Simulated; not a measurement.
# V_F (−1) in a 96-atom cell of MgF2 (P4_2/mnm), part 2 of 2

How does the lattice of MgF2 (P4_2/mnm) respond to V_F at charge −1, and which states lie at the filling edge? The model is a cell of 96 host atoms with 1 F taken out.

Plane-wave PAW DFT, PBEsol; relaxation and single points of a defect supercell at fixed charge in a uniform background.

So far: Starting point; Geometry, PBEsol.

### 3. Single point

Level of this step: plane-wave PAW DFT, PBEsol; single point of a charged defect supercell on the structure relaxed with PBEsol; PAW set soft_1.

Defect states can disperse in a cell of this size, so the energy is taken again at a 2×2×2 shifted mesh, on the relaxed structure. This run also reports how far each state near the gap is spread.

The sampling is now a 2×2×2 shifted mesh.

Contents of qm1.point/input.yaml:

```yaml
crystal:
  checkpoint: "../qm1.relax.run"
  host: checkpoint
total_charge: -1
basis:
  ecutwfc: 420
  xc_grid: 2
hamiltonian:
  xc: pbesol
  pseudopotentials: { kind: paw, paw: { folder: soft_1 }, xc_functional: pbe }
kpoints:
  mp_grid: { grid: [2, 2, 2], shift: [0.5, 0.5, 0.5] }
scf:
  occupations: { method: fermi_dirac, width: 0.01 }
  max_iter: 100
output:
  forces: true
  eigenvalues: true
  charged_corrections:
    epsilon: [2.03, 2.03, 2.06]
    static_epsilon: [5.73, 5.73, 4.84]
    defect_position: [0.5, 0.5, 0.651731]
  eigenstates: { localisation: true }
  populations: true
  band_densities: [{ bands: [v1, v1] }, { bands: [c1, c1] }]
  write_density: true
  write_potential: true
  volumetric_format: npy
  elf: true
checkpoint:
  read: "../qm1.relax.run"
  write: "../qm1.point.run"
  compress: false
  write_wavefunctions: false
  write_every: 100000
```

Run with:

```console
> dft run input.yaml --threads 4 --pin off --max-ram 15073MiB --backend cpu --events-out ev --progress --plain --runs-dir out
```

Numbers of over 12 decimals in the logs are rounded to 6 here.

The log of the run:

```text
[...]
crystal.checkpoint: the structure is that of <dir>, a `relax` run, at its step 6: its result, under pbesol at a charge of -1 e; 95 atoms read, 0 with a starting moment; crystal.structure_sha256 for this input is
[...]
Crystal: 95 atoms, lattice volume = 1055.056 Å³
Basis set: ecut = 420 eV, 20593 PW (Γ), exchange–correlation on 150×150×180 points (8 copies of the dense FFT grid, shifted against one another)
Bands: 476, of which v1, the nominal top of the filled ones, is band 381 counted from 1 (380 counted from 0)
Symmetry: 1 space group operations
[...]
k-points: 4 of 8 (time reversal used)
[...]
SCF iter   6: F=-111761.818537 eV  HF=-111761.818537 eV  |F-HF|=3.31e-8  |Δ(HF+E_count)|=   2.82e-8  Δρ=3.35e-6  dr2=7.67e-8  ethr=1.31e-11  ⟨swp⟩=14.8  Hψ=14424  notcnv=0
SCF 1 converged in 6 iterations: F = -111761.818537 eV  dr2 = 7.67e-8
[...]
SCF converged after 6 iterations
Free energy (F): -111761.818537 eV
[...]
Internal energy: -111761.818537 eV  (E = F + TS)
E sigma→0 (E₀):  -111761.818537 eV
Fermi energy:    8.626956 eV
[...]
--- Forces (eV/Å), atoms counted from 1 ---
  atom   1  Mg    -0.00393540    -0.00549733     0.00931387
  atom   2  Mg     0.00591669     0.00760636     0.01055904
  [... 11 atoms left out ...]
  atom  14  Mg    -0.03231584    -0.03448127     0.07088110
  [... 5 atoms left out ...]
  atom  20  F     -0.02499771     0.00109804    -0.02241793
  [... 22 atoms left out ...]
  atom  43  F      0.02402058    -0.00957382    -0.02063111
  atom  44  F      0.02764598    -0.01119098     0.01432070
  [... 26 atoms left out ...]
  atom  71  F     -0.01384028     0.02678180    -0.02336214
  atom  72  F     -0.01075940     0.02638632     0.01540704
  [... 6 atoms left out ...]
  atom  79  F     -0.02915228    -0.00328133     0.02010430
  [... 5 atoms left out ...]
  atom  85  Mg    -0.03730137    -0.03506086    -0.06574585
  [... 1 atom left out ...]
  atom  87  Mg     0.06418958     0.06525574     0.00549130
  [... 1 atom left out ...]
  atom  89  F      0.03775118     0.03909558    -0.00071447
  [... 6 atoms left out ...]
  max |Σ_I F_I| component: 7.98e-6 eV/Å
[...]
F Makov-Payne    = n/a  (the rows are of the electrons' constant alone; dft place-levels tells what screens the charge)
[...]
--- Band table (eV) ---
[...]
[... further k-points left out ...]
--- Löwdin populations: 95 sites ---
  site symbol       q [e]
     0     Mg      8.3465
     1     Mg      8.3470
  [... 11 atoms left out ...]
    13     Mg      8.6795
  [... 5 atoms left out ...]
    19      F      7.7857
  [... 22 atoms left out ...]
    42      F      7.7848
    43      F      7.7848
  [... 26 atoms left out ...]
    70      F      7.7848
    71      F      7.7848
  [... 6 atoms left out ...]
    78      F      7.7857
  [... 5 atoms left out ...]
    84     Mg      8.6774
  [... 1 atom left out ...]
    86     Mg      8.7792
  [... 1 atom left out ...]
    88      F      7.7925
  [... 6 atoms left out ...]
  spilling = 0.004774 (of n_electrons = 762.000000)
--- Band densities, each state counted as filled ---
  window                                       electrons  max residual (eV)  cut levels
  bands: [v1, v1]                               2.000000             1.4e-9           0
  bands: [c1, c1]                               2.000000             1.7e-4           0
```

Wall time 3.2 min (4 threads of Arm Neoverse V2, shared host); peak memory 8 GiB.

Reading the cycles: dr2 is the Hartree energy of the density residual (eV), the measure of convergence; HF is the Harris–Foulkes estimate of the energy, which meets the free energy F at convergence.

Under PBEsol at a 2×2×2 shifted mesh the largest force component on this structure is 0.07 eV/Å.

From eigenstates.tsv, first k-point; energies on the run's zero. The participation number counts the atoms that a state is spread over, of 95; bands count from 0.

```csv
spin,band,energy (eV),occupation,participation,largest share on,share
both,375,1.823,2.00,32.2,F20,0.07
both,376,1.857,2.00,22.8,F89,0.15
both,377,1.909,2.00,22.6,F89,0.11
both,378,1.986,2.00,8.3,F77,0.30
both,379,2.113,2.00,26.0,F77,0.15
both,380,7.714,2.00,7.8,Mg87,0.23
both,381,9.479,0.00,86.3,Mg87,0.03
both,382,10.666,0.00,85.0,F21,0.02
both,383,10.872,0.00,51.6,F42,0.05
both,384,11.020,0.00,53.5,Mg14,0.05
both,385,11.135,0.00,60.0,F30,0.03
```

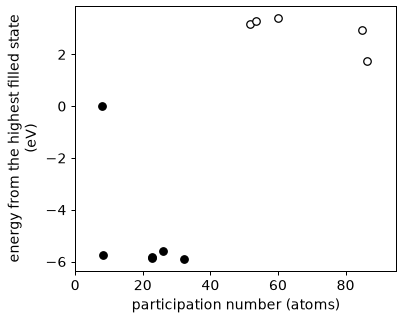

States next to the filling edge at the first k-point: energy against spread. Filled marks are occupied, open marks empty.

Under PBEsol at the first k-point of a 2×2×2 shifted mesh, the highest filled state is spread over 8 of 95 atoms, and the lowest empty one, 1.77 eV above it, is spread over 86 of 95 atoms.

Valence electrons by atom (Löwdin), nearest atoms first, with the excess over far atoms of the same element, which can also hold differences between inequivalent host sites (the log counts sites from 0):

```csv
atom,distance from the centre (Å),electrons,excess
Mg87,1.73,8.779,0.432
Mg14,1.85,8.679,0.333
Mg85,1.85,8.677,0.331
F89,2.61,7.792,0.015
F71,2.87,7.785,0.007
F72,2.87,7.785,0.007
F43,2.88,7.785,0.007
F44,2.88,7.785,0.007
```

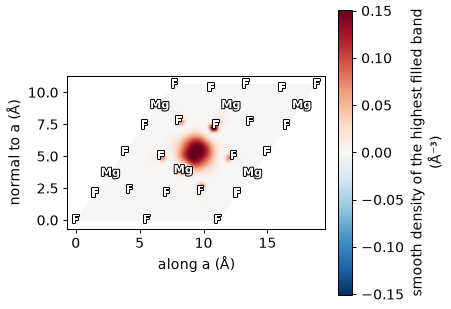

Smooth density of the highest filled band in the ac plane at fractional y = 0.500, through the centre, with atoms of F and Mg within 0.45 Å of it.

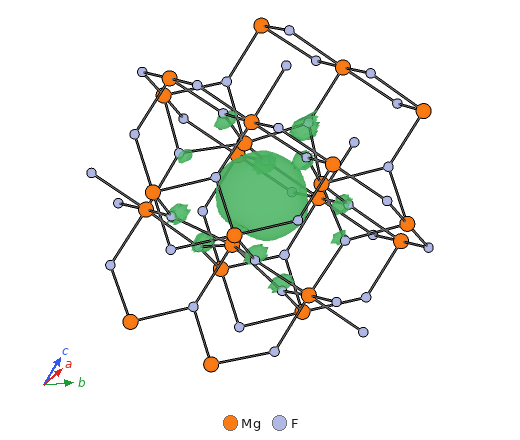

Surface of smooth density of the highest filled band = 0.052 Å⁻³, which holds about 50 % of the integral of its size. Atoms within 5.5 Å of the centre are drawn.

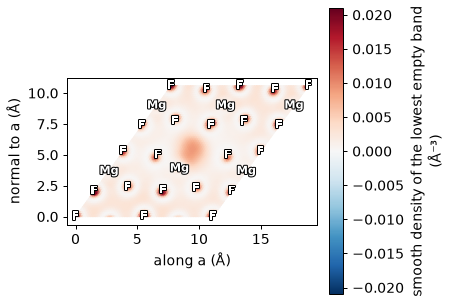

Smooth density of the lowest empty band in the ac plane at fractional y = 0.500, through the centre, with atoms of F and Mg within 0.45 Å of it.

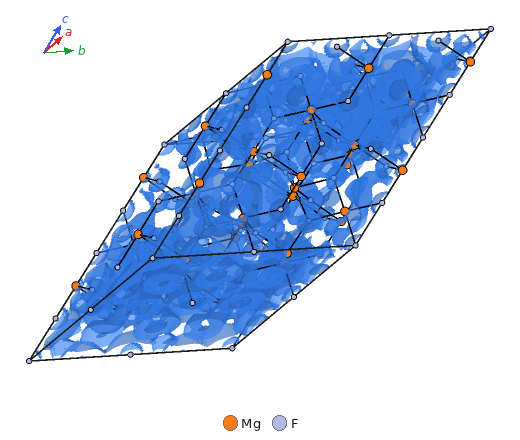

Surface of smooth density of the lowest empty band = 0.0024 Å⁻³, which holds about 50 % of the integral of its size. Bonds to atoms that aren't drawn are left out.

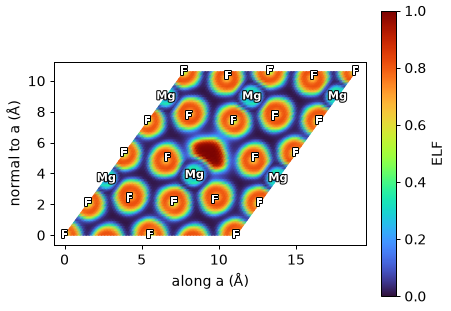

ELF in the ac plane at fractional y = 0.500, through the centre, with atoms of F and Mg within 0.45 Å of it. It is the smooth field of the valence electrons, not physical close to the nuclei.

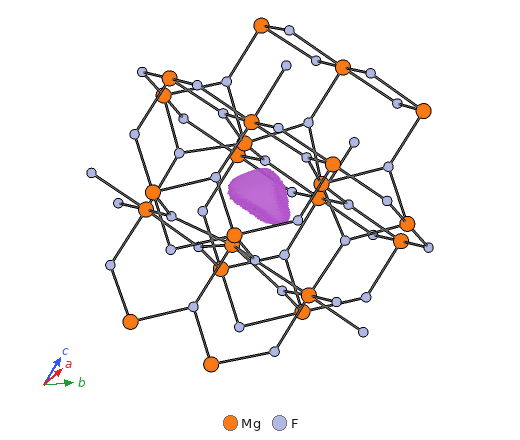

Surface of ELF = 0.85. Atoms within 5.5 Å of the centre are drawn.

From the caveats of place-levels on the PBEsol run of this state at a 2×2×2 shifted mesh, each cut to its opening words:

- charge −1: its alignment with the host at atomic sites is doubtful: the mean over the far sites moves by -0.0577 eV from their farther parts to their nearer, more than [...]

### 4. What came out

* charge: −1
* total moment: none, the run has no spin polarisation
* energy gained in the first finished relaxation of this state as set up: 1.40 eV, from the randomly displaced start
* largest displacement from the ideal sites: 0.26 Å
* atoms nearest to the centre: Mg 1.73, Mg 1.85, Mg 1.85, F 2.61, F 2.87, F 2.87, F 2.88, F 2.88, F 2.89, F 2.89, F 2.89, F 2.89 Å
* correction by place-levels, image charge and alignment (PBEsol): 0.42 eV
* highest filled state at the first k-point: spread over 8 of 95 atoms
* lowest empty state at the first k-point: 1.77 eV above it, spread over 86 of 95 atoms

**Reading.** At charge −1 the cell relaxes by 1.40 eV from its start (a figure that depends in part on that start) in its first finished relaxation; after the last one (PBEsol) atoms stand up to 0.26 Å from the ideal sites; at the first k-point the highest filled state is spread over 8 of 95 atoms and the lowest empty one lies 1.77 eV above it. place-levels (PBEsol) holds charge −1 at 0 μB, and puts (0/−1) at 6.33 eV above the valence top, with a gap of 6.89 eV. The energy fell by 1.403 eV from the randomly displaced start; against the sites as typed, Mg87 ends farthest off, by 0.26 Å, once the mean shift is taken out. Against a neutral run at the same places, place-levels reads the difference in charge as narrow (1.10 Å where it is widest against the cell, wide from 1.55 Å); the carrier so read can be that of either run. Limits: PBEsol makes the gap too small and tends to spread out bound carriers.

[Logs are printed without paths, hosts, clocks, repeated set-up lines and the standing remarks that a program may print on its own settings, such as how far it seeks lower states.]

[Hosts, paths, dates, database ids (printed as entryN), source tags and the programs' standing remarks are cut or masked in the printed files.]

[A defect's name tells the site on which it was built; relaxed atoms can leave that site.]

[For some hosts the program warned that the k-mesh of the response run may be too coarse for force constants and the static dielectric constant; such warnings are not shown here.]
